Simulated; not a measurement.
## Geometry relaxation of W3O (part 1 of 2)

- system: W3O (slab, 4 atoms in the cell)
- method: DFT PBE, scalar-relativistic, plane waves, PAW, PAW set soft_1, no spin polarisation

The structure derives from an entry of the Crystallography Open Database. The input holds or restrains some coordinates. Forces given for the steps count only the free coordinates.

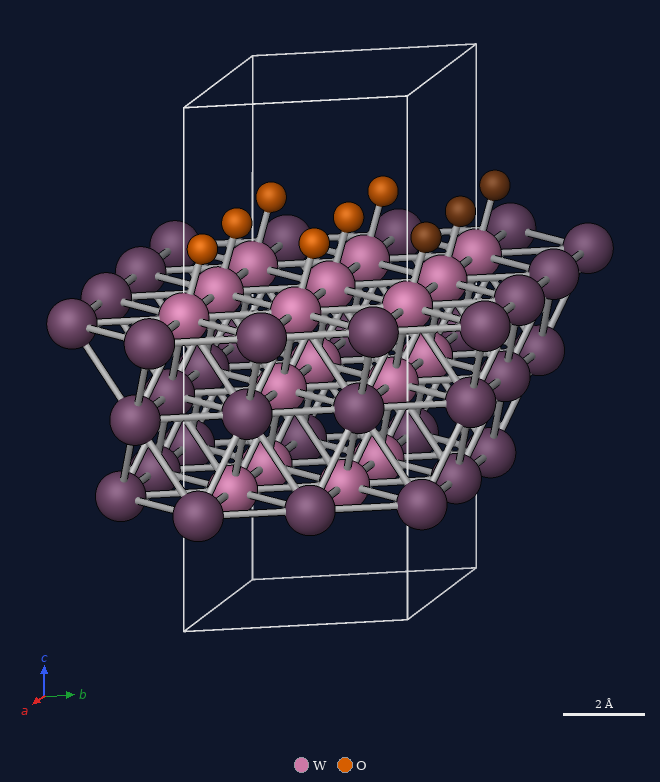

Fig. 1: The structure as given in the input (ball-and-stick view of the 2 × 2 repeat of the cell, with the vacuum cut short, seen slightly off an axis; neighbours outside the cell are drawn fainter). An atom can appear more than once, as a periodic image.

## Key numbers

- outcome: converged under the restraints of the input
- electrons treated: 48
- free energy: −31721.3002 eV
- work function, top face: 7.49 eV
- work function, bottom face: 5.05 eV
- Fermi energy: 3.939 eV
- gap on the k-point mesh: none (metallic)
- final volume: 142.55 Å³
- work function (upper face): 7.49 eV
- largest force (length of the vector) at the end, held atoms and coordinates included: 1.125 eV/Å
- hardware: 1 thread of AMD EPYC 7571, 32 GiB of memory available, shared host
- wall time: 2.4 min
- peak memory: 0.49 GiB

## Notes

Spin–orbit coupling is left out, which matters for W.

## The input
```yaml
crystal:
  lattice:
    - [2.8547213222, 0.0, 0.0]
    - [-1.4273606611, 2.4722611858, 0.0]
    - [0.0, 0.0, 20.19734231]
  atoms:
    - { symbol: W, position: [0.6666666667, 0.3333333333, 0.1980458586] }
    - { symbol: W, position: [0.3333333333, 0.6666666667, 0.3143385334] }
    - { symbol: W, position: [0.0, 0.0, 0.4306181564] }
    - { symbol: O, position: [0.0, 0.1666666667, 0.5167681049] }
basis:
  ecutwfc: 420
kpoints:
  mp_grid: { grid: [9, 9, 1] }
hamiltonian:
  xc: pbe
  pseudopotentials: { kind: paw, paw: { folder: soft_1 } }
scf:
  occupations: { method: gaussian, width: 0.1 }
output:
  forces: true
  eigenvalues: true
relax:
  adjacent_minimum: "off"
  f_tol: 0.025
  max_steps: 16
  constraints: [{ sites: [0, 1, 2] }, { sites: [3], fix: xy }]
efield:
  axis: 3
  dipole_correction: true
  ramp_width: 0.04
```

Launch command:
```bash
dft run input.yaml --threads 1 --pin off --max-ram 3072MiB --backend cpu --events-out ev --progress --plain --runs-dir out
```

## Log
```
Engine: dft, x86_64-unknown-linux-gnu
Pseudopotentials: kind: paw
Pseudopotential: W, paw, valence charge 14, recommended cutoff 420 eV (normal), [file]
Pseudopotential: O, paw, valence charge 6, recommended cutoff 420 eV (normal), [file]
Functional definition: PBE
  parameter kappa = 0.804
  parameter beta = 0.06672455060314922
  exchange = pbe_x(kappa = kappa, mu = beta*pi^2/3)
  correlation = pbe_c(beta = beta)
Crystal: 4 atoms, lattice volume = 142.545 Å³
Basis set: ecut = 420 eV, 2791 PW (Γ), exchange–correlation on 40×40×288 points (8 copies of the dense FFT grid, shifted against one another)
Bands: 29, of which v1, the nominal top of the filled ones, is band 24 counted from 1 (23 counted from 0)
Symmetry: 1 space group operations
Space group: P1 (ITA 1), of the structure as read, at distance tolerance 5.2e-5 Å
k-points: 41 of 81 (time reversal used)
Non-local potential: W, projectors of the file, l = 0: 3, l = 1: 2, l = 2: 2, l = 3: 1
Non-local potential: O, projectors of the file, l = 0: 2, l = 1: 2, l = 2: 1
PAW form: soft (Blöchl's): semilocal exchange-correlation on the pseudo side does not see the compensation charge
PAW one-centre angular grid: W, 590 points (default); XC on 64 Gauss nodes
PAW one-centre angular grid: O, 110 points (default); XC on 64 Gauss nodes
Initial density: superposition of atomic densities (neutral atoms: chi_scale 0, normalization atom)
Initial wavefunctions: pseudopotential atomic-orbital guess
Functional: x = pbe(κ = 0.804, μ = 0.2195149727645171), c = pbe(β = 0.06672455060314922)
SCF iter   1: F=—  HF=-31723.425622 eV  |F-HF|=—  |Δ(HF+E_count)|=         —  Δρ=7.39e-2  dr2=1.89e1  ethr=3.10e-3  p=-0.000 e·Å  D=-1.01e-6 V/Å  ΔV_dip=0.00 eV  dr2_dipole=7.13e0  V_vac-E_F(+/−)=7.35/7.35 eV  ⟨swp⟩=7.2  Hψ=5630  notcnv=0
efield: sawtooth ramp at fractional position 0.8374 (placed from the atoms, in the widest stretch of the axis that holds none; the zero of the levels goes with the place), width 0.0400; the density the first Hamiltonian is built on has a dipole p = -0.000 e·Å; the dipole correction subtracts the counter field D = -1.01e-6 V/Å, which shifts the + side's vacuum level by +0.00 eV against the − side's; the planar-averaged density in the ramp window peaks in size at 2.3e-6 e/Å³
preconditioner: auto → LDOS  [metal: Δε(μ)=0.033 eV  Ē_g=6.432 eV  σ=0.100 eV  W_gap=0.18  n_scr=14 (ndim 8)  ℏωp=15.2 eV  f_vac=0.516  D(μ)=4.38/eV (n_scr^D=14)  β→1.0]
SCF iter   2: F=—  HF=-31722.666175 eV  |F-HF|=—  |Δ(HF+E_count)|=   7.59e-1  Δρ=9.15e-2  dr2=3.09e1  ethr=3.10e-3  p=-0.180 e·Å  D=-2.28e-1 V/Å  ΔV_dip=4.61 eV  dr2_dipole=1.23e1  V_vac-E_F(+/−)=8.80/4.19 eV  ⟨swp⟩=4.2  Hψ=3410  notcnv=0  defer=6
SCF iter   3: F=—  HF=-31721.248938 eV  |F-HF|=—  |Δ(HF+E_count)|=    1.42e0  Δρ=1.58e-2  dr2=1.32e0  ethr=3.10e-3  p=-0.099 e·Å  D=-1.26e-1 V/Å  ΔV_dip=2.55 eV  dr2_dipole=3.94e-5  V_vac-E_F(+/−)=7.53/4.98 eV  ⟨swp⟩=3.0  Hψ=2339  notcnv=0  defer=7
SCF iter   4: F=—  HF=-31721.166780 eV  |F-HF|=—  |Δ(HF+E_count)|=   8.22e-2  Δρ=4.87e-3  dr2=8.28e-2  ethr=2.76e-3  p=-0.103 e·Å  D=-1.31e-1 V/Å  ΔV_dip=2.64 eV  dr2_dipole=3.75e-2  V_vac-E_F(+/−)=7.87/5.23 eV  ⟨swp⟩=2.2  Hψ=1574  notcnv=0  defer=6
SCF iter   5: F=—  HF=-31721.162735 eV  |F-HF|=—  |Δ(HF+E_count)|=   4.05e-3  Δρ=1.19e-3  dr2=1.54e-2  ethr=1.73e-4  p=-0.114 e·Å  D=-1.44e-1 V/Å  ΔV_dip=2.92 eV  dr2_dipole=7.58e-3  V_vac-E_F(+/−)=7.97/5.05 eV  ⟨swp⟩=2.0  Hψ=1709  notcnv=0  defer=6
SCF iter   6: F=—  HF=-31721.162492 eV  |F-HF|=—  |Δ(HF+E_count)|=   2.44e-4  Δρ=7.40e-4  dr2=2.87e-3  ethr=3.22e-5  p=-0.113 e·Å  D=-1.44e-1 V/Å  ΔV_dip=2.91 eV  dr2_dipole=1.45e-3  V_vac-E_F(+/−)=7.96/5.05 eV  ⟨swp⟩=1.8  Hψ=1661  notcnv=0  defer=6
SCF iter   7: F=—  HF=-31721.162429 eV  |F-HF|=—  |Δ(HF+E_count)|=   6.30e-5  Δρ=2.61e-4  dr2=3.49e-4  ethr=5.98e-6  p=-0.113 e·Å  D=-1.43e-1 V/Å  ΔV_dip=2.89 eV  dr2_dipole=8.11e-5  V_vac-E_F(+/−)=7.95/5.06 eV  ⟨swp⟩=1.6  Hψ=1404  notcnv=0  defer=6
SCF iter   8: F=-31721.162413 eV  HF=-31721.162417 eV  |F-HF|=3.91e-6  |Δ(HF+E_count)|=   1.20e-5  Δρ=4.35e-5  dr2=5.25e-6  ethr=3.26e-8  p=-0.113 e·Å  D=-1.43e-1 V/Å  ΔV_dip=2.89 eV  dr2_dipole=2.04e-6  V_vac-E_F(+/−)=7.94/5.06 eV  ⟨swp⟩=9.0  Hψ=7128  notcnv=0
SCF 1 converged in 8 iterations: F = -31721.162413 eV  dr2 = 5.25e-6
  greatest PAW one-centre occupation: 0.999 electrons in one spin orbital (limit 2), on the W atom at site 2 (counted from 0), in its partial waves of l = 0
relax step   1: F+E_penalty+E_count = -31721.16241271 eV  Δ(F+E_penalty+E_count) = +0.000e0 eV  max|allowed force component| = 3.061e0 eV/Å  Δτ_max = 0.0000 Å  (8 SCF iters, dr2 threshold 1.56e-5 eV, accepted)
Initial density: handed on by an earlier stage of this run
Initial wavefunctions: those handed on with the density
iter 1 solved again at ethr=1.10e-4 eV; its pass at ethr=3.10e-3 eV (dr2=5.28e-2 eV) is discarded
SCF iter   1: F=—  HF=-31721.308943 eV  |F-HF|=—  |Δ(HF+E_count)|=         —  Δρ=5.51e-3  dr2=5.03e-2  ethr=1.10e-4  p=-0.113 e·Å  D=-1.43e-1 V/Å  ΔV_dip=2.89 eV  dr2_dipole=1.99e-2  V_vac-E_F(+/−)=7.93/5.05 eV  ⟨swp⟩=2.0  Hψ=4588  notcnv=0  defer=6
efield: sawtooth ramp at fractional position 0.8374 (handed on by an earlier solve), width 0.0400; the density the first Hamiltonian is built on has a dipole p = -0.113 e·Å; the dipole correction subtracts the counter field D = -1.43e-1 V/Å, which shifts the + side's vacuum level by +2.89 eV against the − side's; the planar-averaged density in the ramp window peaks in size at 5.2e-6 e/Å³
preconditioner: auto → LDOS  [metal: Δε(μ)=0.015 eV  Ē_g=5.924 eV  σ=0.100 eV  W_gap=0.08  n_scr=14 (ndim 8)  ℏωp=15.2 eV  f_vac=0.527  D(μ)=3.62/eV (n_scr^D=12)  β→1.0]
SCF iter   2: F=—  HF=-31721.302845 eV  |F-HF|=—  |Δ(HF+E_count)|=   6.10e-3  Δρ=2.22e-3  dr2=1.50e-2  ethr=1.05e-4  p=-0.087 e·Å  D=-1.10e-1 V/Å  ΔV_dip=2.23 eV  dr2_dipole=3.73e-3  V_vac-E_F(+/−)=7.29/5.06 eV  ⟨swp⟩=3.1  Hψ=2090  notcnv=0  defer=6
SCF iter   3: F=—  HF=-31721.299033 eV  |F-HF|=—  |Δ(HF+E_count)|=   3.81e-3  Δρ=4.56e-4  dr2=5.21e-4  ethr=3.13e-5  p=-0.098 e·Å  D=-1.24e-1 V/Å  ΔV_dip=2.50 eV  dr2_dipole=5.34e-5  V_vac-E_F(+/−)=7.56/5.05 eV  ⟨swp⟩=2.1  Hψ=1696  notcnv=0  defer=6
SCF iter   4: F=—  HF=-31721.298987 eV  |F-HF|=—  |Δ(HF+E_count)|=   4.61e-5  Δρ=1.23e-4  dr2=2.19e-5  ethr=2.08e-7  p=-0.097 e·Å  D=-1.23e-1 V/Å  ΔV_dip=2.49 eV  dr2_dipole=1.80e-7  V_vac-E_F(+/−)=7.54/5.05 eV  ⟨swp⟩=8.6  Hψ=7021  notcnv=0
SCF iter   5: F=-31721.298987 eV  HF=-31721.298987 eV  |F-HF|=1.56e-7  |Δ(HF+E_count)|=   3.63e-7  Δρ=1.99e-5  dr2=1.25e-6  ethr=4.57e-8  p=-0.097 e·Å  D=-1.23e-1 V/Å  ΔV_dip=2.49 eV  dr2_dipole=6.53e-8  V_vac-E_F(+/−)=7.54/5.05 eV  ⟨swp⟩=6.2  Hψ=4600  notcnv=0
SCF 2 converged in 5 iterations: F = -31721.298987 eV  dr2 = 1.25e-6
relax step   2: F+E_penalty+E_count = -31721.29898718 eV  Δ(F+E_penalty+E_count) = -1.366e-1 eV  max|allowed force component| = 3.340e-1 eV/Å  Δτ_max = 0.0761 Å  (5 SCF iters, dr2 threshold 1.00e-4 eV, accepted)
SCF iter   1: F=—  HF=-31721.300406 eV  |F-HF|=—  |Δ(HF+E_count)|=         —  Δρ=6.17e-4  dr2=1.02e-3  ethr=1.24e-5  p=-0.097 e·Å  D=-1.23e-1 V/Å  ΔV_dip=2.49 eV  dr2_dipole=4.58e-4  V_vac-E_F(+/−)=7.54/5.05 eV  ⟨swp⟩=2.0  Hψ=2691  notcnv=0
efield: sawtooth ramp at fractional position 0.8374 (handed on by an earlier solve), width 0.0400; the density the first Hamiltonian is built on has a dipole p = -0.097 e·Å; the dipole correction subtracts the counter field D = -1.23e-1 V/Å, which shifts the + side's vacuum level by +2.49 eV against the − side's; the planar-averaged density in the ramp window peaks in size at 5.6e-6 e/Å³
preconditioner: auto → LDOS  [metal: Δε(μ)=0.004 eV  Ē_g=5.960 eV  σ=0.100 eV  W_gap=0.02  n_scr=14 (ndim 8)  ℏωp=15.2 eV  f_vac=0.527  D(μ)=3.71/eV (n_scr^D=12)  β→1.0]
SCF iter   2: F=—  HF=-31721.300294 eV  |F-HF|=—  |Δ(HF+E_count)|=   1.12e-4  Δρ=3.08e-4  dr2=3.18e-4  ethr=2.12e-6  p=-0.094 e·Å  D=-1.19e-1 V/Å  ΔV_dip=2.41 eV  dr2_dipole=7.96e-5  V_vac-E_F(+/−)=7.46/5.05 eV  ⟨swp⟩=2.3  Hψ=2014  notcnv=0
SCF iter   3: F=—  HF=-31721.300230 eV  |F-HF|=—  |Δ(HF+E_count)|=   6.32e-5  Δρ=6.45e-5  dr2=1.25e-5  ethr=6.63e-7  p=-0.095 e·Å  D=-1.21e-1 V/Å  ΔV_dip=2.44 eV  dr2_dipole=1.24e-6  V_vac-E_F(+/−)=7.49/5.05 eV  ⟨swp⟩=2.7  Hψ=1813  notcnv=0
SCF iter   4: F=-31721.300228 eV  HF=-31721.300228 eV  |F-HF|=7.22e-8  |Δ(HF+E_count)|=   2.17e-6  Δρ=1.40e-5  dr2=4.29e-7  ethr=1.45e-8  p=-0.095 e·Å  D=-1.21e-1 V/Å  ΔV_dip=2.44 eV  dr2_dipole=2.84e-9  V_vac-E_F(+/−)=7.49/5.05 eV  ⟨swp⟩=9.2  Hψ=5697  notcnv=0
SCF 3 converged in 4 iterations: F = -31721.300228 eV  dr2 = 4.29e-7
relax step   3: F+E_penalty+E_count = -31721.30022811 eV  Δ(F+E_penalty+E_count) = -1.241e-3 eV  max|allowed force component| = 3.683e-2 eV/Å  Δτ_max = 0.0083 Å  (4 SCF iters, dr2 threshold 6.97e-6 eV, accepted)
```
